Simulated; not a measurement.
# Geometry relaxation of HF

HF, computed with RKS PBE0-D4/def2-TZVP.

Figures and captions count atoms from 1; the log counts them from 0 in places.

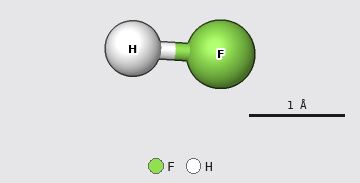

Fig. 1: The structure as given in the input (ball-and-stick view, seen at a tilt).

**Input file**
```yaml
crystal:
  periodic: [false, false, false]
  atoms:
    - {symbol: F, position_ang: [-0.172100, -2.624483, 0.234127]}
    - {symbol: H, position_ang: [0.179412, -1.753005, 0.117079]}
basis:
  gaussian: {orbitals: def2-TZVP}
hamiltonian: {xc: pbe0, dispersion: d4}
relax: {f_tol: 0.005, max_steps: 200}
```

Hardware: 4 threads of Arm Neoverse V2, 23 GiB of memory available, shared host.

Run as:
```bash
dft run in.yaml --threads 4 --pin off --events-out ev --progress --plain --max-ram 9574MiB
```

**Output**
```
Functional definition: PBE0
  name "PBE0"
  cite "Adamo & Barone, J. Chem. Phys. 110, 6158 (1999) doi:10.1063/1.478522"
  cite "Perdew, Burke & Ernzerhof, Phys. Rev. Lett. 77, 3865 (1996) doi:10.1103/PhysRevLett.77.3865"
  parent pbe
  parameter a = 0.25
  parameter kappa = 0.804
  parameter beta = 0.06672455060314922
  exchange = (1 - a)*pbe_x(kappa = kappa, mu = beta*pi^2/3) + a*exact_x
  correlation = pbe_c(beta = beta)
200 factors; their error is unknown
mean field evaluation 1: about -2730.3966 eV, gradient 3.1e1 eV
mean field evaluation 2: about -2729.0317 eV, gradient 4.6e1 eV
mean field evaluation 4: about -2731.7684 eV, gradient 1.4e-1 eV
mean field evaluation 8: about -2731.7811 eV, gradient 1.1e-2 eV
mean field -2731.78108304 eV, -100.3911031338 hartree, gradient 6.8e-6 eV, S^2 0.000000; 0 other end points of the search recorded, 0 dependent functions left out
the calculation of the forces begins
reference -2731.78109185 eV, -100.3911034579 hartree; 5, 5 occupied and 32, 32 virtual orbitals, 200 factors
relax step   1: F+E_penalty+E_count = -2731.78260514 eV  Δ(F+E_penalty+E_count) = +0.000e0 eV  max|allowed force component| = 1.365e0 eV/Å  Δτ_max = 0.0000 Å  (21 SCF iters, accepted)
these checks for a lower state are left out or cut short: starts, cluster_reference, orbital_swaps, neighbouring_geometries, increment
200 factors; their error is unknown
mean field evaluation 16: about -2731.7880 eV, gradient 4.9e-3 eV
mean field -2731.80066760 eV, -100.3918228533 hartree, gradient 2.5e-5 eV, S^2 0.000000; 0 other end points of the search recorded, 0 dependent functions left out
the calculation of the forces begins
reference -2731.80067613 eV, -100.3918231666 hartree; 5, 5 occupied and 32, 32 virtual orbitals, 200 factors
relax step   2: F+E_penalty+E_count = -2731.80218282 eV  Δ(F+E_penalty+E_count) = -1.958e-2 eV  max|allowed force component| = 3.209e-1 eV/Å  Δτ_max = 0.0105 Å  (24 SCF iters, accepted)
these checks for a lower state are left out or cut short: starts, cluster_reference, orbital_swaps, neighbouring_geometries, increment
200 factors; their error is unknown
mean field -2731.80169468 eV, -100.3918605978 hartree, gradient 2.5e-5 eV, S^2 0.000000; 0 other end points of the search recorded, 0 dependent functions left out
the calculation of the forces begins
reference -2731.80170311 eV, -100.3918609077 hartree; 5, 5 occupied and 32, 32 virtual orbitals, 200 factors
relax step   3: F+E_penalty+E_count = -2731.80320784 eV  Δ(F+E_penalty+E_count) = -1.025e-3 eV  max|allowed force component| = 2.364e-2 eV/Å  Δτ_max = 0.0031 Å  (25 SCF iters, accepted)
these checks for a lower state are left out or cut short: starts, cluster_reference, orbital_swaps, neighbouring_geometries, increment
200 factors; their error is unknown
mean field evaluation 32: about -2731.7890 eV, gradient 2.0e-5 eV
mean field -2731.80169964 eV, -100.3918607799 hartree, gradient 2.5e-5 eV, S^2 0.000000; 0 other end points of the search recorded, 0 dependent functions left out
the calculation of the forces begins
reference -2731.80170808 eV, -100.3918610901 hartree; 5, 5 occupied and 32, 32 virtual orbitals, 200 factors
relax step   4: F+E_penalty+E_count = -2731.80321296 eV  Δ(F+E_penalty+E_count) = -5.126e-6 eV  max|allowed force component| = 5.540e-3 eV/Å  Δτ_max = 0.0003 Å  (25 SCF iters, accepted)
these checks for a lower state are left out or cut short: starts, cluster_reference, orbital_swaps, neighbouring_geometries, increment
200 factors; their error is unknown
mean field -2731.80169997 eV, -100.3918607921 hartree, gradient 2.5e-5 eV, S^2 0.000000; 0 other end points of the search recorded, 0 dependent functions left out
the calculation of the forces begins
reference -2731.80170840 eV, -100.3918611022 hartree; 5, 5 occupied and 32, 32 virtual orbitals, 200 factors
relax step   5: F+E_penalty+E_count = -2731.80321326 eV  Δ(F+E_penalty+E_count) = -2.985e-7 eV  max|allowed force component| = 4.823e-6 eV/Å  Δτ_max = 0.0000 Å  (25 SCF iters, accepted)
200 factors; their error is unknown
mean field evaluation 64: about -2731.8017 eV, gradient 1.7e-4 eV
```

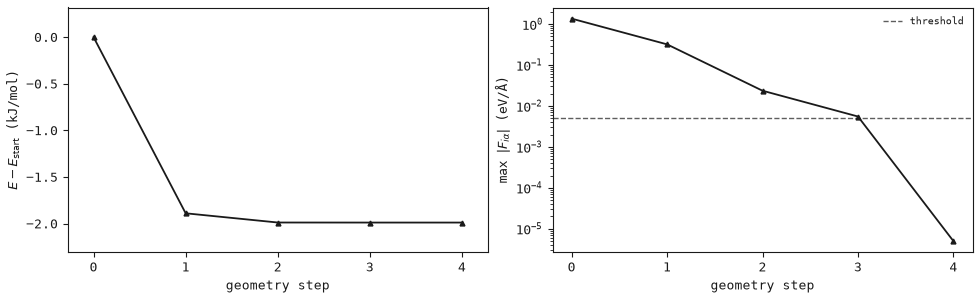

Fig. 2: Progress of the relaxation, step by step (the first geometry is step 0 here and step 1 in the log). Over 4 geometry steps the energy falls by 1.99 kJ/mol. Largest force component: 1.4 eV/Å at the start, under 0.0001 eV/Å at the end. The largest moves after the best rigid fit, 0.013 Å, are those of F1 and H2. Largest moves by element: F 0.013 Å, H 0.013 Å. Distances before and after: F1–H2 0.947 → 0.920 Å. (Atoms are counted from 1 in the order of the input.)

```
mean field -2731.80169997 eV, -100.3918607921 hartree, gradient 2.5e-5 eV, S^2 0.000000; 1 other end points of the search recorded, 0 dependent functions left out
the calculation of the forces begins
reference -2731.80170840 eV, -100.3918611022 hartree; 5, 5 occupied and 32, 32 virtual orbitals, 200 factors
Total energy: -2731.80322170 eV, -100.3919167147 hartree
Atom 0 at    -0.167106    -2.612102     0.232464 Å, force     0.000002     0.000005    -0.000001 eV/Å
Atom 1 at     0.174418    -1.765386     0.118742 Å, force    -0.000002    -0.000005     0.000001 eV/Å
Dipole moment:     0.148786     0.368874    -0.049543 e Å
```

**Trajectory as extended XYZ (Å, eV, eV/Å), 5 frames, from step=1 to step=5**
```
2
Properties=species:S:1:pos:R:3:forces:R:3 step=1 energy=-2731.78260
F    -0.1721   -2.6245    0.2341    0.5505   1.3649  -0.1833
H     0.1794   -1.7530    0.1171   -0.5505  -1.3649   0.1833
2
Properties=species:S:1:pos:R:3:forces:R:3 step=2 energy=-2731.80218
F    -0.1682   -2.6148    0.2328    0.1295   0.3209  -0.0431
H     0.1755   -1.7627    0.1184   -0.1295  -0.3209   0.0431
2
Properties=species:S:1:pos:R:3:forces:R:3 step=3 energy=-2731.80321
F    -0.1670   -2.6119    0.2324   -0.0095  -0.0236   0.0032
H     0.1743   -1.7656    0.1188    0.0095   0.0236  -0.0032
2
Properties=species:S:1:pos:R:3:forces:R:3 step=4 energy=-2731.80321
F    -0.1671   -2.6121    0.2325    0.0022   0.0055  -0.0007
H     0.1744   -1.7653    0.1187   -0.0022  -0.0055   0.0007
2
Properties=species:S:1:pos:R:3:forces:R:3 step=5 energy=-2731.80321
F    -0.1671   -2.6121    0.2325    0.0000   0.0000   0.0000
H     0.1744   -1.7654    0.1187    0.0000   0.0000   0.0000
```

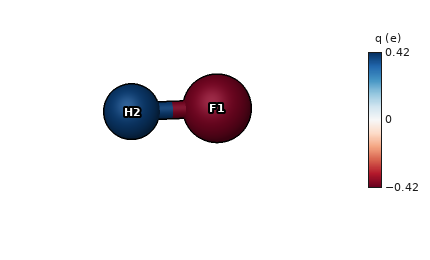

Fig. 3: Mulliken charges, as the colour of each atom (ball-and-stick view, seen at a tilt; atoms are numbered from 1 in the order of the input). By element: F −0.40 and H +0.40 e.

**Key numbers**

| quantity | value |
| --- | --- |
| outcome | converged |
| total energy | −2731.8032 eV |
| mean-field energy | −2731.8017 eV |
| dispersion energy | −0.0015 eV |
| SCF solution under orbital rotations | stable |
| largest force (length of the vector) at the end | under 0.001 eV/Å |
| dipole moment | 1.93 D |
| wall time | 0.55 s (CPU time 1.4 s) |
| peak memory | 0.51 GiB |
